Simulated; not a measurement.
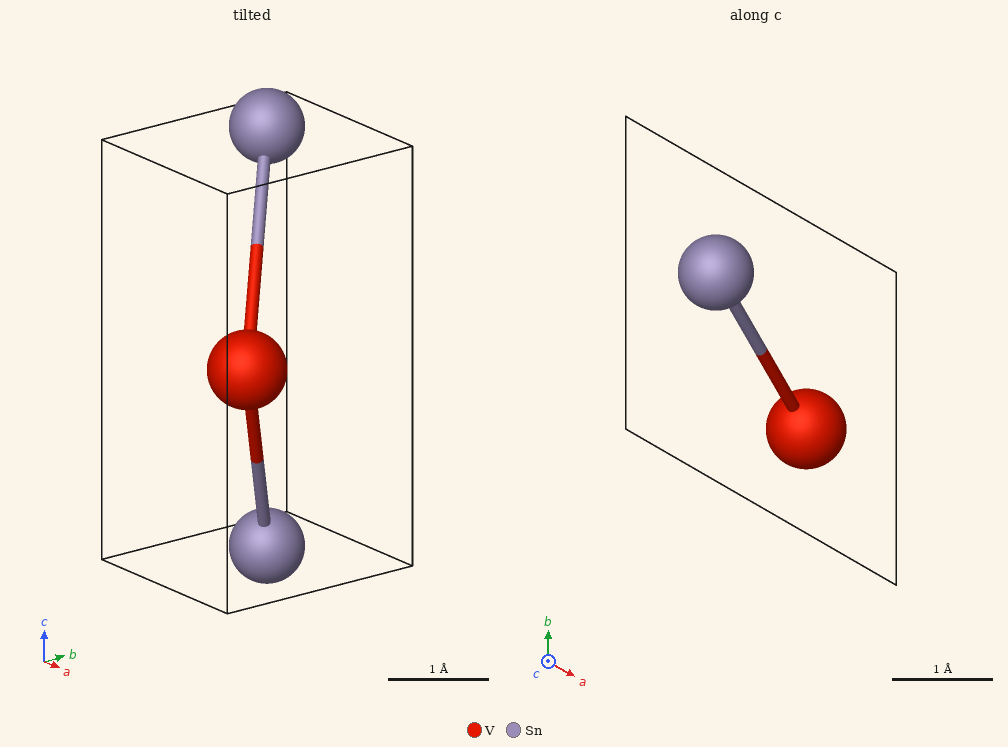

Ball-and-stick drawing of the structure, looking slightly off an axis and along the c axis. Lines trace the edges of the conventional unit cell. Cell: a = 3.13 Å, b = 3.13 Å, c = 4.29 Å, α = 90.00°, β = 90.00°, γ = 120.00°.

Provenance: a structure type filled with these elements by a generator (whether the compound takes this form wasn't checked). Earlier steps of the study, as a rule a relaxation of our own, may have changed the cell and positions, so they can lie some per cent off the listed ones. An electronic-structure calculation with the program was run on it.

Q: Describe the crystal.

A: The solid is VSn. Space group P-6m2 (No. 187), lattice primitive hexagonal. The cell has 2 atoms, namely 1 V, 1 Sn. V sits among six V and six Sn in a distorted anticuboctahedral arrangement (about 3.1 Å to V, 2.8 Å to Sn). Sn is coordinated by six V and six Sn in a distorted anticuboctahedral arrangement (about 2.8 Å to V, 3.1 Å to Sn). The bonds build a three-dimensional framework.

Electronic-structure method: unnamed code, DFT PBE, scalar-relativistic, plane waves, PAW. Parameters: an energy cutoff of 420 eV, k-points on a 24×24×14 grid, Gaussian smearing of 0.1 eV, no spin polarisation.

Q: Is it conducting or gapped at this level?

A: A metal: bands cross the Fermi level.

Q: What does a Bader analysis give?

A: V +0.55 e; Sn -0.55 e.

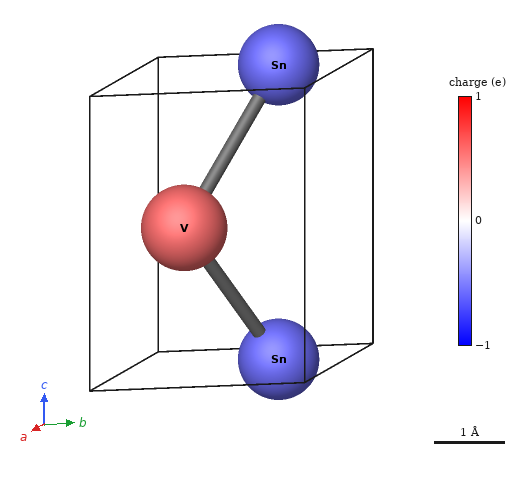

The atoms coloured by those charges. The run's cell of 2 atoms is drawn.

Q: Does this geometry sit at a stationary point of the energy?

A: Yes. All forces vanish to within 0.01 eV/Å. The pressure is 0.0 GPa, close to zero.

The PBE single point behind this (2 atoms in its input) took 91 s of wall time on one thread of Intel Xeon Platinum 8259CL (Skylake/Cascade Lake), with a peak memory of 0.68 GiB. The command was `dft run input.yaml --threads 1 --pin off --max-ram 2560MiB --backend cpu --events-out ev --progress --plain --runs-dir out`. The host was shared with other jobs. The program was a development build.
